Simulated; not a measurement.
**C2H2F2O: one molecule under many settings**

How do the results and run time of C2H2F2O respond when the settings are drawn wide?

Program: an electronic-structure code, Gaussian basis. Level of theory: the settings change from run to run. These are calculated values, not measurements.

### Step 1. The geometry

An earlier PBE0-D4 in a triple-zeta def2 set relaxation fixed the geometry.

SMILES `OC=C(F)F`, 7 atoms, charge 0, spin multiplicity 1.

Atoms are counted from 1 here; the program's logs count them from 0.

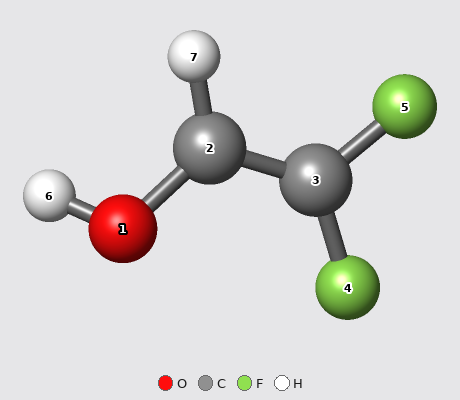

The structure; oxygen red, carbon grey, fluorine green, hydrogen white; atoms are numbered from 1 in the order of the file.

### Step 2. B97/ANO-RCC-VTZP

Options: unrestricted orbitals, coordinates scaled by 1.05.

Contents of in.yaml:

```yaml
crystal:
  periodic: [false, false, false]
  atoms:
    - {symbol: O, position_ang: [-1.421652, 0.341128, 0.471394]}
    - {symbol: C, position_ang: [-0.004445, 0.342715, 0.280699]}
    - {symbol: C, position_ang: [0.626383, -0.680274, -0.413294]}
    - {symbol: F, position_ang: [-0.006999, -1.735686, -1.030118]}
    - {symbol: F, position_ang: [2.000751, -0.779343, -0.535415]}
    - {symbol: H, position_ang: [-1.762843, 1.288328, 0.414943]}
    - {symbol: H, position_ang: [0.633064, 1.151733, 0.763911]}
basis:
  gaussian: {orbitals: ANO-RCC-VTZP}
magnetization: {spin_polarized: true, initial_magnetization: 0}
hamiltonian: {xc: {name: B97}}
output: {forces: true}
```

On the command line:

```sh
dft run in.yaml --threads 2 --pin off --events-out ev --progress --plain --max-ram 4352MiB
```

The program printed, cut to the lines that bear on the results:

```text
Functional definition: B97
  name "B97"
  cite "Becke, J. Chem. Phys. 107, 8554 (1997) doi:10.1063/1.475007"
[...]
      + integral(e_c_pw_opposite_spin*poly(b97_u_opposite, cos0, cos1, cos2))
1178 factors; their error is unknown
[...]
mean field -9593.89992462 eV, -352.5693192507 hartree, gradient 8.3e-5 eV, S^2 0.000000; 0 other end points of the search recorded, 0 dependent functions left out
[...]
reference -9593.89996507 eV, -352.5693207374 hartree; 20, 20 occupied and 158, 158 virtual orbitals, 1178 factors
Total energy: -9593.89996507 eV, -352.5693207374 hartree
Relativity: scalar
Atom 0 at    -1.421652     0.341128     0.471394 Å, force     1.407989     1.630651    -0.422428 eV/Å
Atom 1 at    -0.004445     0.342715     0.280699 Å, force     0.400886    -1.022384    -0.632360 eV/Å
Atom 2 at     0.626383    -0.680274    -0.413294 Å, force    -0.507159     0.471903     0.382429 eV/Å
Atom 3 at    -0.006999    -1.735686    -1.030118 Å, force     1.218756     1.869766     1.095283 eV/Å
Atom 4 at     2.000751    -0.779343    -0.535415 Å, force    -2.452574     0.139861     0.217042 eV/Å
Atom 5 at    -1.762843     1.288328     0.414943 Å, force     0.907994    -1.883181     0.079110 eV/Å
Atom 6 at     0.633064     1.151733     0.763911 Å, force    -0.975892    -1.206616    -0.719076 eV/Å
Dipole moment:    -0.090866     0.576789     0.148832 e Å
```

Wall time 19 s (2 threads of Arm Neoverse V1, shared host); peak memory 0.62 GiB.

Largest force 2.486 eV/Å, dipole 2.89 D, ⟨S²⟩ 0.000.

### Step 3. rPW86-PBE/6-31G*

This run has multiplicity 3, relativity set to none, the search for lower states set to full.

Contents of in.yaml:

```yaml
crystal:
  periodic: [false, false, false]
  atoms:
    - {symbol: O, position_ang: [-1.353955, 0.324884, 0.448947]}
    - {symbol: C, position_ang: [-0.004233, 0.326395, 0.267332]}
    - {symbol: C, position_ang: [0.596555, -0.647880, -0.393614]}
    - {symbol: F, position_ang: [-0.006666, -1.653035, -0.981065]}
    - {symbol: F, position_ang: [1.905478, -0.742231, -0.509919]}
    - {symbol: H, position_ang: [-1.678898, 1.226979, 0.395184]}
    - {symbol: H, position_ang: [0.602918, 1.096888, 0.727534]}
basis:
  gaussian: {orbitals: "6-31G*"}
magnetization: {spin_polarized: true, initial_magnetization: 2}
hamiltonian: {xc: {name: rPW86-PBE}, pseudopotentials: {relativity: none}}
scf: {lower_state_search: full}
```

Launched as before.

The program printed, cut to the lines that bear on the results:

```text
Functional definition: rPW86-PBE
  name "rPW86-PBE"
  cite "Murray, Lee & Langreth, J. Chem. Theory Comput. 5, 2754 (2009) doi:10.1021/ct900365q"
  cite "Perdew, Burke & Ernzerhof, Phys. Rev. Lett. 77, 3865 (1996) doi:10.1103/PhysRevLett.77.3865"
  parent pbe
[...]
805 factors; their error is unknown
[...]
mean field -9597.77854113 eV, -352.7118557787 hartree, gradient 1.9e-5 eV, S^2 2.004514; 13 other end points of the search recorded, 0 dependent functions left out
reference -9597.77859494 eV, -352.7118577561 hartree; 21, 19 occupied and 58, 60 virtual orbitals, 805 factors
Total energy: -9597.77859494 eV, -352.7118577561 hartree
```

It took 19 s on 2 threads of Arm Neoverse V1, shared host.

⟨S²⟩ 2.005.

### Step 4. RPBE/aug-cc-pVTZ

Set apart from the defaults: charge +1, multiplicity 2, D3(BJ) with three-body dispersion, high accuracy.

in.yaml, as its differences from that of step 3:

```diff
@@ -11,5 +11,6 @@
 basis:
-  gaussian: {orbitals: "6-31G*"}
-magnetization: {spin_polarized: true, initial_magnetization: 2}
-hamiltonian: {xc: {name: rPW86-PBE}, pseudopotentials: {relativity: none}}
-scf: {lower_state_search: full}
+  gaussian: {orbitals: aug-cc-pVTZ}
+total_charge: 1
+magnetization: {spin_polarized: true, initial_magnetization: 1}
+hamiltonian: {xc: {name: RPBE}, dispersion: d3bjatm}
+accuracy: high
```

Launched as before.

The program printed:

```text
Functional definition: RPBE
  name "RPBE"
  cite "Hammer, Hansen & Nørskov, Phys. Rev. B 59, 7413 (1999) doi:10.1103/PhysRevB.59.7413"
  cite "Perdew, Burke & Ernzerhof, Phys. Rev. Lett. 77, 3865 (1996) doi:10.1103/PhysRevLett.77.3865"
  parameter kappa = 0.804
  parameter beta = 0.06672455060314922
  exchange = rpbe_x(kappa = kappa, mu = beta*pi^2/3)
  correlation = pbe_c(beta = beta)
4282 factors; integrals over basis functions are off by at most 3.4e-9 eV
mean field evaluation 1: about -9570.9388 eV, gradient 5.5e1 eV
mean field evaluation 2: about -9552.1340 eV, gradient 8.9e1 eV
mean field evaluation 4: about -9580.0224 eV, gradient 4.5e0 eV
mean field evaluation 8: about -9580.0783 eV, gradient 6.2e-1 eV
mean field evaluation 16: about -9580.0796 eV, gradient 9.3e-5 eV
mean field -9580.07959864 eV, -352.0614316388 hartree, gradient 8.3e-8 eV, S^2 0.751597; 0 other end points of the search recorded, 0 dependent functions left out
reference -9580.07960381 eV, -352.0614318287 hartree; 20, 19 occupied and 256, 257 virtual orbitals, 4282 factors
Total energy: -9580.59841522 eV, -352.0804977967 hartree
```

Wall time 33 s (2 threads of Arm Neoverse V1, shared host); peak memory 2.1 GiB.

⟨S²⟩ 0.752.

### Step 5. wB97M-V/6-31G

Set apart from the defaults: atoms shaken by 0.15 Å, high accuracy.

Contents of in.yaml:

```yaml
crystal:
  periodic: [false, false, false]
  atoms:
    - {symbol: O, position_ang: [-1.392816, 0.321333, 0.641579]}
    - {symbol: C, position_ang: [0.087333, 0.412276, 0.171623]}
    - {symbol: C, position_ang: [0.786382, -0.656920, -0.411404]}
    - {symbol: F, position_ang: [0.157506, -1.597691, -1.194133]}
    - {symbol: F, position_ang: [1.768059, -0.846594, -0.902964]}
    - {symbol: H, position_ang: [-1.569611, 1.468581, 0.037443]}
    - {symbol: H, position_ang: [0.519158, 1.154657, 0.786618]}
basis:
  gaussian: {orbitals: 6-31G}
hamiltonian: {xc: {name: wB97M-V}}
accuracy: high
```

The command is unchanged.

The program printed, cut to the lines that bear on the results:

```text
Functional definition: wB97M-V
  name "wB97M-V"
  cite "Mardirossian & Head-Gordon, J. Chem. Phys. 144, 214110 (2016) doi:10.1063/1.4952647"
  cite "Becke, J. Chem. Phys. 107, 8554 (1997) doi:10.1063/1.475007"
  cite "Vydrov & Van Voorhis, J. Chem. Phys. 133, 244103 (2010) doi:10.1063/1.3521275"
  # Of w^i u^j: cxij and so on, Table III.
[...]
  gx(w, u) = 1 - cx + cx01*u + cx10*w
  gss(w, u) = css00 + css04*u^4 + css10*w + css20*w^2 + css43*w^4*u^3
  gos(w, u) = cos00 + cos10*w + (cos20 + cos21*u)*w^2 + (cos60 + cos61*u)*w^6
[...]
      + integral(e_c_pw_mod_opposite_spin*gos(b97_w_opposite, b97_u_opposite)) + vv10(b, c)
1151 factors; integrals over basis functions are off by at most 4.3e-9 eV
270 factors; integrals over basis functions are off by at most 1.8e-9 eV
[...]
mean field -9574.75297608 eV, -351.8656818704 hartree, gradient 8.1e-8 eV, S^2 0.000000; 0 other end points of the search recorded, 0 dependent functions left out
reference -9574.75297836 eV, -351.8656819541 hartree; 20, 20 occupied and 29, 29 virtual orbitals, 1151 factors
Total energy: -9574.75297836 eV, -351.8656819541 hartree
```

It took 30 s on 2 threads of Arm Neoverse V1, shared host.

### Step 6. CAM-B3LYP/6-31G*

Contents of in.yaml:

```yaml
crystal:
  periodic: [false, false, false]
  atoms:
    - {symbol: O, position_ang: [-1.353955, 0.324884, 0.448947]}
    - {symbol: C, position_ang: [-0.004233, 0.326395, 0.267332]}
    - {symbol: C, position_ang: [0.596555, -0.647880, -0.393614]}
    - {symbol: F, position_ang: [-0.006666, -1.653035, -0.981065]}
    - {symbol: F, position_ang: [1.905478, -0.742231, -0.509919]}
    - {symbol: H, position_ang: [-1.678898, 1.226979, 0.395184]}
    - {symbol: H, position_ang: [0.602918, 1.096888, 0.727534]}
basis:
  gaussian: {orbitals: "6-31G*"}
hamiltonian: {xc: {name: CAM-B3LYP}}
```

Same command.

The program printed, cut to the lines that bear on the results:

```text
Functional definition: CAM-B3LYP
  name "CAM-B3LYP"
  cite "Yanai, Tew & Handy, Chem. Phys. Lett. 393, 51 (2004) doi:10.1016/j.cplett.2004.06.011"
  cite "Iikura, Tsuneda, Yanai & Hirao, J. Chem. Phys. 115, 3540 (2001) doi:10.1063/1.1383587"
  cite "Becke, Phys. Rev. A 38, 3098 (1988) doi:10.1103/PhysRevA.38.3098"
  cite "Lee, Yang & Parr, Phys. Rev. B 37, 785 (1988) doi:10.1103/PhysRevB.37.785"
  cite "Vosko, Wilk & Nusair, Can. J. Phys. 58, 1200 (1980) doi:10.1139/p80-159"
[...]
  # Exact exchange under (alpha + beta erf(omega r))/r, Becke's under what is left of 1/r.
[...]
805 factors; their error is unknown
184 factors; integrals over basis functions are off by at most 8.6e-6 eV
[...]
mean field -9582.41859014 eV, -352.1473879911 hartree, gradient 5.6e-5 eV, S^2 0.000000; 0 other end points of the search recorded, 0 dependent functions left out
reference -9582.41865973 eV, -352.1473905484 hartree; 20, 20 occupied and 59, 59 virtual orbitals, 805 factors
Total energy: -9582.41865973 eV, -352.1473905484 hartree
```

Wall time 1.1 s (2 threads of Arm Neoverse V1, shared host).

### Step 7. r2SCAN0/aug-cc-pVTZ

Set apart from the defaults: coordinates scaled by 1.05.

Contents of in.yaml:

```yaml
crystal:
  periodic: [false, false, false]
  atoms:
    - {symbol: O, position_ang: [-1.421652, 0.341128, 0.471394]}
    - {symbol: C, position_ang: [-0.004445, 0.342715, 0.280699]}
    - {symbol: C, position_ang: [0.626383, -0.680274, -0.413294]}
    - {symbol: F, position_ang: [-0.006999, -1.735686, -1.030118]}
    - {symbol: F, position_ang: [2.000751, -0.779343, -0.535415]}
    - {symbol: H, position_ang: [-1.762843, 1.288328, 0.414943]}
    - {symbol: H, position_ang: [0.633064, 1.151733, 0.763911]}
basis:
  gaussian: {orbitals: aug-cc-pVTZ}
hamiltonian: {xc: {name: r2SCAN0}}
output: {forces: true}
```

Launched as before.

The program printed, cut to the lines that bear on the results:

```text
Functional definition: r2SCAN0
  name "r2SCAN0"
  cite "Bursch, Neugebauer, Ehlert & Grimme, J. Chem. Phys. 156, 134105 (2022) doi:10.1063/5.0086040"
  cite "Furness, Kaplan, Ning, Perdew & Sun, J. Phys. Chem. Lett. 11, 8208 (2020) doi:10.1021/acs.jpclett.0c02405"
  cite "Furness, Kaplan, Ning, Perdew & Sun, J. Phys. Chem. Lett. 11, 9248 (2020) doi:10.1021/acs.jpclett.0c03077"
  parent r2scan
[...]
1163 factors; their error is unknown
[...]
mean field -9583.42162780 eV, -352.1842489450 hartree, gradient 2.5e-5 eV, S^2 0.000000; 0 other end points of the search recorded, 0 dependent functions left out
[...]
reference -9583.42164369 eV, -352.1842495289 hartree; 20, 20 occupied and 256, 256 virtual orbitals, 1163 factors
Total energy: -9583.42164369 eV, -352.1842495289 hartree
Atom 0 at    -1.421652     0.341128     0.471394 Å, force     1.808755     1.860556    -0.528933 eV/Å
Atom 1 at    -0.004445     0.342715     0.280699 Å, force     0.373232    -1.367357    -0.812755 eV/Å
Atom 2 at     0.626383    -0.680274    -0.413294 Å, force    -0.559516     0.508795     0.428139 eV/Å
Atom 3 at    -0.006999    -1.735686    -1.030118 Å, force     1.543829     2.368549     1.388054 eV/Å
Atom 4 at     2.000751    -0.779343    -0.535415 Å, force    -3.117420     0.171103     0.260241 eV/Å
Atom 5 at    -1.762843     1.288328     0.414943 Å, force     1.033250    -2.169094     0.083495 eV/Å
Atom 6 at     0.633064     1.151733     0.763911 Å, force    -1.082130    -1.372552    -0.818240 eV/Å
Dipole moment:    -0.096001     0.590851     0.154392 e Å
```

Wall time 11 s (2 threads of Arm Neoverse V1, shared host); peak memory 0.75 GiB.

Largest force 3.150 eV/Å, dipole 2.97 D.

### Step 8. B3LYP/aug-cc-pVDZ

Set apart from the defaults: atoms shaken by 0.08 Å, a grid of angular degree 47, a point charge of 2.00 e beside it.

Contents of in.yaml:

```yaml
crystal:
  periodic: [false, false, false]
  atoms:
    - {symbol: O, position_ang: [-1.280215, 0.302846, 0.499762]}
    - {symbol: C, position_ang: [-0.117427, 0.318441, 0.271751]}
    - {symbol: C, position_ang: [0.514836, -0.682303, -0.296292]}
    - {symbol: F, position_ang: [0.103974, -1.704584, -0.962841]}
    - {symbol: F, position_ang: [1.945044, -0.709345, -0.567413]}
    - {symbol: H, position_ang: [-1.699755, 1.254213, 0.228163]}
    - {symbol: H, position_ang: [0.496650, 1.019178, 0.764726]}
basis:
  gaussian: {orbitals: aug-cc-pVDZ, final_grid: {core_spheres: 20, valence_spheres: 16, degree: 47}, point_charges: [{charge: 2.00, position_ang: [5.149, -0.096, 0.815]}]}
hamiltonian: {xc: {name: B3LYP}}
```

The command is unchanged.

The program printed, cut to the lines that bear on the results:

```text
Functional definition: B3LYP
  name "B3LYP"
  cite "Stephens, Devlin, Chabalowski & Frisch, J. Phys. Chem. 98, 11623 (1994) doi:10.1021/j100096a001"
  cite "Becke, Phys. Rev. A 38, 3098 (1988) doi:10.1103/PhysRevA.38.3098"
  cite "Lee, Yang & Parr, Phys. Rev. B 37, 785 (1988) doi:10.1103/PhysRevB.37.785"
  cite "Vosko, Wilk & Nusair, Can. J. Phys. 58, 1200 (1980) doi:10.1139/p80-159"
[...]
1123 factors; their error is unknown
[...]
mean field -9586.43798851 eV, -352.2950981567 hartree, gradient 4.2e-5 eV, S^2 0.000000; 0 other end points of the search recorded, 0 dependent functions left out
reference -9586.43828127 eV, -352.2951089155 hartree; 20, 20 occupied and 113, 113 virtual orbitals, 1123 factors
Total energy: -9586.43828127 eV, -352.2951089155 hartree
```

Wall time 3.8 s (2 threads of Arm Neoverse V1, shared host).

### Step 9. wPBEh/aug-cc-pVTZ

Options: charge +1, multiplicity 2, restricted open-shell orbitals, a grid of angular degree 47, a point charge of 2.00 e beside it, high accuracy, the search for lower states set to light.

Contents of in.yaml:

```yaml
crystal:
  periodic: [false, false, false]
  atoms:
    - {symbol: O, position_ang: [-1.353955, 0.324884, 0.448947]}
    - {symbol: C, position_ang: [-0.004233, 0.326395, 0.267332]}
    - {symbol: C, position_ang: [0.596555, -0.647880, -0.393614]}
    - {symbol: F, position_ang: [-0.006666, -1.653035, -0.981065]}
    - {symbol: F, position_ang: [1.905478, -0.742231, -0.509919]}
    - {symbol: H, position_ang: [-1.678898, 1.226979, 0.395184]}
    - {symbol: H, position_ang: [0.602918, 1.096888, 0.727534]}
basis:
  gaussian: {orbitals: aug-cc-pVTZ, final_grid: {core_spheres: 20, valence_spheres: 16, degree: 47}, point_charges: [{charge: 2.00, position_ang: [4.525, 0.164, -0.586]}]}
total_charge: 1
magnetization: {spin_polarized: false, initial_magnetization: 1}
hamiltonian: {xc: {name: wPBEh}}
accuracy: high
scf: {lower_state_search: light}
```

Launched as before.

The program printed, cut to the lines that bear on the results:

```text
Functional definition: wPBEh
  name "wPBEh"
  cite "Heyd, Scuseria & Ernzerhof, J. Chem. Phys. 118, 8207 (2003) doi:10.1063/1.1564060"
  cite "Krukau, Vydrov, Izmaylov & Scuseria, J. Chem. Phys. 125, 224106 (2006) doi:10.1063/1.2404663"
  cite "Heyd & Scuseria, J. Chem. Phys. 120, 7274 (2004) doi:10.1063/1.1668634"
  cite "Ernzerhof & Perdew, J. Chem. Phys. 109, 3313 (1998) doi:10.1063/1.476928"
  cite "Perdew, Burke & Ernzerhof, Phys. Rev. Lett. 77, 3865 (1996) doi:10.1103/PhysRevLett.77.3865"
  parent pbe
[...]
4282 factors; integrals over basis functions are off by at most 3.4e-9 eV
128 factors; integrals over basis functions are off by at most 2.3e-9 eV
[...]
mean field -9566.29354466 eV, -351.5548034996 hartree, gradient 1.2e-8 eV, S^2 0.750000; 2 other end points of the search recorded, 0 dependent functions left out
reference -9566.29355357 eV, -351.5548038271 hartree; 20, 19 occupied and 256, 257 virtual orbitals, 4282 factors
Total energy: -9566.29355357 eV, -351.5548038271 hartree
```

It took 92 s on 2 threads of Arm Neoverse V1, shared host; peak memory 2.5 GiB.

### Step 10. PBEsol/def2-TZVPD

Set apart from the defaults: the search for lower states set to off.

in.yaml, as its differences from that of step 9:

```diff
@@ -11,7 +11,4 @@
 basis:
-  gaussian: {orbitals: aug-cc-pVTZ, final_grid: {core_spheres: 20, valence_spheres: 16, degree: 47}, point_charges: [{charge: 2.00, position_ang: [4.525, 0.164, -0.586]}]}
-total_charge: 1
-magnetization: {spin_polarized: false, initial_magnetization: 1}
-hamiltonian: {xc: {name: wPBEh}}
-accuracy: high
-scf: {lower_state_search: light}
+  gaussian: {orbitals: def2-TZVPD}
+hamiltonian: {xc: {name: PBEsol}}
+scf: {lower_state_search: off}
```

Launched as before.

The program printed, cut to the lines that bear on the results:

```text
Functional definition: PBEsol
  name "PBEsol"
  cite "Perdew et al., Phys. Rev. Lett. 100, 136406 (2008) doi:10.1103/PhysRevLett.100.136406"
  cite "Perdew, Burke & Ernzerhof, Phys. Rev. Lett. 77, 3865 (1996) doi:10.1103/PhysRevLett.77.3865"
  parent pbesol
[...]
1028 factors; their error is unknown
[...]
mean field -9549.17879323 eV, -350.9258479854 hartree, gradient 1.5e-6 eV, S^2 0.000000; 0 other end points of the search recorded, 0 dependent functions left out
reference -9549.17885163 eV, -350.9258501316 hartree; 20, 20 occupied and 192, 192 virtual orbitals, 1028 factors
Total energy: -9549.17885163 eV, -350.9258501316 hartree
Checks for a lower state left out: stability, starts, cluster_reference, orbital_swaps, neighbouring_geometries, increment
```

Run time: 1.5 s. Hardware: 2 threads of Arm Neoverse V1, shared host.

### Step 11. All runs side by side

```tsv
level	charge	multiplicity	geometry	functions	energy (eV)	time
B97/ANO-RCC-VTZP	0	1	scaled	178	-9593.900	19 s
rPW86-PBE/6-31G*	0	3	relaxed	79	-9597.779	19 s
RPBE/aug-cc-pVTZ	1	2	relaxed	276	-9580.598	33 s
wB97M-V/6-31G	0	1	shaken	49	-9574.753	30 s
CAM-B3LYP/6-31G*	0	1	relaxed	79	-9582.419	1.1 s
r2SCAN0/aug-cc-pVTZ	0	1	scaled	276	-9583.422	11 s
B3LYP/aug-cc-pVDZ	0	1	shaken, point charge	133	-9586.438	3.8 s
wPBEh/aug-cc-pVTZ	1	2	relaxed, point charge	276	-9566.294	92 s
PBEsol/def2-TZVPD	0	1	relaxed	212	-9549.179	1.5 s
```

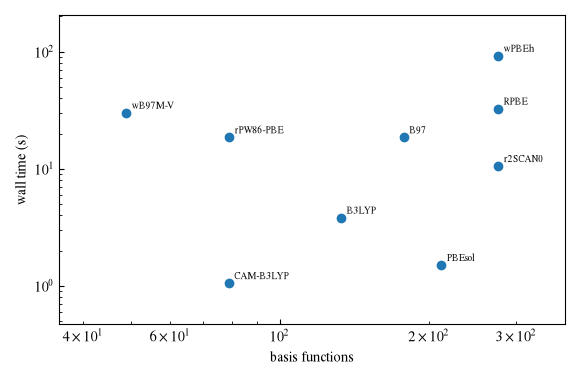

Wall time against the number of basis functions (shared host).

### Step 12. Results

| quantity | value |
| --- | --- |
| runs | 9 |
| quickest | CAM-B3LYP/6-31G*, 1.1 s |
| slowest | wPBEh/aug-cc-pVTZ, 92 s |
| spread of total energies, same state and geometry | 33.2 eV |

**Reading.** wPBEh/aug-cc-pVTZ took 88 times as long as CAM-B3LYP/6-31G*. The jobs differ in tasks and options as well as level. The totals spread over 33 eV; they can't be compared across methods or bases.
